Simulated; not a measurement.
## EuZn2P2: which magnetic order is lowest

Aim: find out whether EuZn2P2 carries moments, and which collinear order costs least.

Program: an electronic-structure code. Level of theory: LDA with U = 6 eV on Eu f; plane-wave spin-polarised DFT, collinear, default PAW files, self-consistent single point. Results are calculated unless marked as measured.

Experimental background.

For EuZn2P2, trigonal CaAl2Si2-type (oriented single crystal grown from Sn flux, 2 K), “Superexchange Interaction in Insulating EuZn2P2” (2023, arxiv:2307.11924) gives, by SQUID magnetisation isotherm: moment (saturated moment per Eu) 6.8 μB [field-saturated moment (14-24 kOe), not the zero-field ordered moment].

Report form: the programs' logs are mostly left out.

**1. The structure**

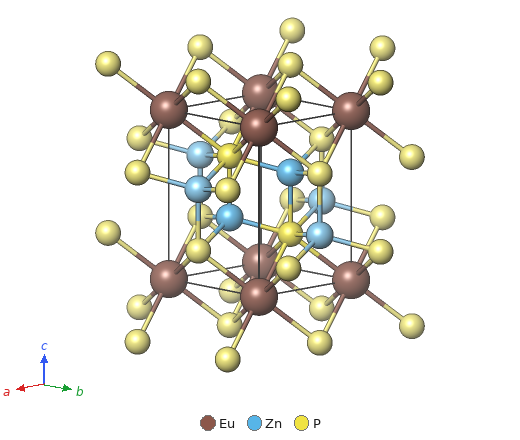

Start, viewed from a free direction; europium brown, zinc blue, phosphorus yellow. Some periodic images of atoms are drawn too.

Structure file:

```cif
data_structure
_symmetry_space_group_name_H-M 'P 1'
_symmetry_Int_Tables_number 1
_cell_length_a 4.0642
_cell_length_b 4.0642
_cell_length_c 6.9107
_cell_angle_alpha 90.000
_cell_angle_beta 90.000
_cell_angle_gamma 120.000
_cell_volume 98.86
loop_
_atom_site_label
_atom_site_type_symbol
_atom_site_fract_x
_atom_site_fract_y
_atom_site_fract_z
_atom_site_occupancy
Eu1 Eu 0.00000 0.00000 0.00000 1
Zn2 Zn 0.66667 0.33333 0.36594 1
Zn3 Zn 0.33333 0.66667 0.63406 1
P4 P 0.66667 0.33333 0.72977 1
P5 P 0.33333 0.66667 0.27023 1
```

**2. Order 1, typed as ferro +**

The first start has every moment pointing the same way.

input.yaml reads:

```yaml
crystal:
  lattice:
    - [4.0641881185, 0.0, 0.0]
    - [-2.0320940593, 3.5196901564, 0.0]
    - [0.0, 0.0, 6.91072704]
  atoms:
    - { symbol: Eu, position: [0.0, 0.0, 0.0], spin: 7.0 }
    - { symbol: Zn, position: [0.66666667, 0.33333333, 0.36594143] }
    - { symbol: Zn, position: [0.33333333, 0.66666667, 0.63405857] }
    - { symbol: P, position: [0.66666667, 0.33333333, 0.72976618] }
    - { symbol: P, position: [0.33333333, 0.66666667, 0.27023382] }
magnetization:
  spin_polarized: true
kpoints:
  mp_grid: { grid: [12, 12, 6] }
hamiltonian:
  xc: lda
  hubbard:
    sites: [{ species: Eu, l: f, u_eff: 6.0 }]
    projectors: ortho-atomic
scf:
  occupations: { method: fermi_dirac, width: 0.1 }
  lower_state_search: "off"
checkpoint:
  write: ground.run
  compress: false
  write_wavefunctions: false
  write_every: 100000
```

Launch:

```console
$ dft run input.yaml --threads 4 --pin off --max-ram 8192MiB --backend cpu --events-out ev --progress --plain --runs-dir out
```

Elapsed: 19 s, on 4 threads of Arm Neoverse V1, shared host; peak memory 0.86 GiB; 69 s of CPU time.

Site moment by atom:

```
atom  site moment (μB)
 Eu1              6.86
 Zn2              0.00
 Zn3              0.00
  P4             -0.02
  P5             -0.02
```

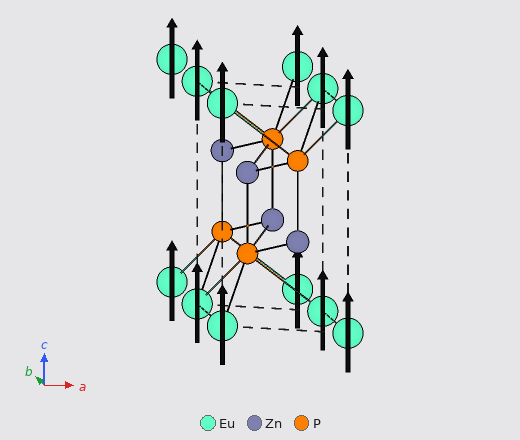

Site moment as arrows, the longest 6.86 μB. Up and down stand for the sign. Arrows give size and sign along the axis of quantisation, drawn up and down the page. Bonds to atoms that aren't drawn are left out. 1×2×1 cells are drawn. Some periodic images of atoms are drawn too.

The run ends ferromagnetic, with moments up to 6.86 μB.

**3. Order 2, typed as antiferro q=(0,1/2,0) +−**

Wavevectors q are in fractions of the reciprocal vectors of the first cell as typed.

Now an order with opposed moments, at the same cutoff and smearing.

This order needs a doubled cell of 10 atoms.

input.yaml, the sections that differ from step 2:

```yaml
crystal:
  lattice:
    - [4.0641881185, 0.0, 0.0]
    - [-4.0641881186, 7.0393803128, 0.0]
    - [0.0, 0.0, 6.91072704]
  atoms:
    - { symbol: Eu, position: [0.0, 0.0, 0.0], spin: 7.0 }
    - { symbol: Eu, position: [0.0, 0.5, 0.0], spin: -7.0 }
    - { symbol: Zn, position: [0.66666667, 0.166666665, 0.36594143] }
    - { symbol: Zn, position: [0.66666667, 0.666666665, 0.36594143] }
    - { symbol: Zn, position: [0.33333333, 0.333333335, 0.63405857] }
    - { symbol: Zn, position: [0.33333333, 0.833333335, 0.63405857] }
    - { symbol: P, position: [0.66666667, 0.166666665, 0.72976618] }
    - { symbol: P, position: [0.66666667, 0.666666665, 0.72976618] }
    - { symbol: P, position: [0.33333333, 0.333333335, 0.27023382] }
    - { symbol: P, position: [0.33333333, 0.833333335, 0.27023382] }
kpoints:
  mp_grid: { grid: [12, 6, 6] }
# magnetization, hamiltonian, scf, checkpoint: as in step 2
```

Run time: 55 s. Hardware: 4 threads; peak memory 2.8 GiB; 3.7 min of CPU time.

Site moment by atom:

```
atom  site moment (μB)
 Eu1              6.86
 Eu2             -6.86
 Zn3              0.00
 Zn4              0.00
 Zn5              0.00
 Zn6              0.00
  P7              0.00
  P8              0.00
  P9              0.00
 P10              0.00
```

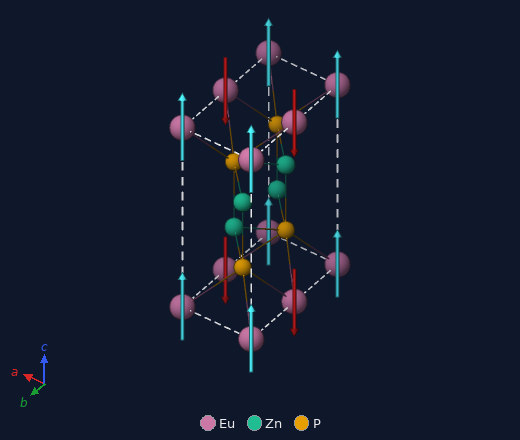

Site moment as arrows, the longest 6.86 μB. Up and down stand for the sign. Arrows give size and sign along the axis of quantisation, drawn up and down the page. The two directions have two colours. Bonds to atoms that aren't drawn are left out. Some periodic images of atoms are drawn too.

The run ends antiferromagnetic, with moments up to 6.86 μB, 1.18 meV an atom above the first run in free energy.

**4. The states side by side**

Lowest of the starts tried; no proof of the ground state. Ranking, by row:

```
             typed order        final state  order kept  energy over the lowest (meV an atom)  energy (meV a magnetic atom)  largest moment (μB)  net moment (μB a cell)  atoms
                 ferro +      ferromagnetic         yes                                     0                             0                6.861                   6.999      5
antiferro q=(0,1/2,0) +-  antiferromagnetic         yes                                  1.18                         5.899                6.858                       0     10
```

**5. Outcome**

```yaml
lowest_state_found: ferromagnetic (typed ferro +)
largest_site_moment_in_that_state: 6.86 μB
net_moment_a_cell_in_that_state: 7 μB
next_state: antiferromagnetic, 5.90 meV a magnetic atom higher
```

Of the runs that finished, the ferromagnetic state from the start «ferro +» lies lowest, with moments up to 6.86 μB, 5.9 meV a magnetic atom below the next, an antiferromagnetic state. The moments on Eu change by no more than 1 % between the orders, so they keep their size.

What this leaves open: Only 2 distinct end states were reached, which is no proof of the ground state: further patterns and wavevectors are not in the ranking. Computed site moments are spin alone, and a bulk measurement is set against the net moment of the parallel state; measured ones hold the orbital part as well. The cell is a computed entry of a database, at its computed volume; whether it is the phase that this substance takes at low temperature was not checked, so the results belong to this structure alone. The program's own search for lower states was off in the run that this rests on. The 4f shell is half filled, so it carries no orbital moment to first order.

Computed beside measured:

```
                                     quantity  measured  LDA with U = 6 eV on Eu f
moment (net of the parallel state, a Eu) (μB)       6.8              7.00 (+2.9 %)
```

Measured values from arxiv:2307.11924 (2023).

How well it matches: The moment is off by +2.9 %. No cell relaxation is part of this session.

[Logs and program files are shortened in this print: banners, set-up blocks, solver, clock and traceback lines can be left out without a mark of their own.]

[Logs are printed without paths, hosts, clocks, repeated set-up lines and the standing remarks that a program may print on its own settings, such as how far it seeks lower states.]

[Hosts, paths, dates, database ids (printed as entryN), source tags and the programs' standing remarks are cut or masked in the printed files.]

[Where a cell is said to come from a database of computed structures, the database is the Materials Project.]
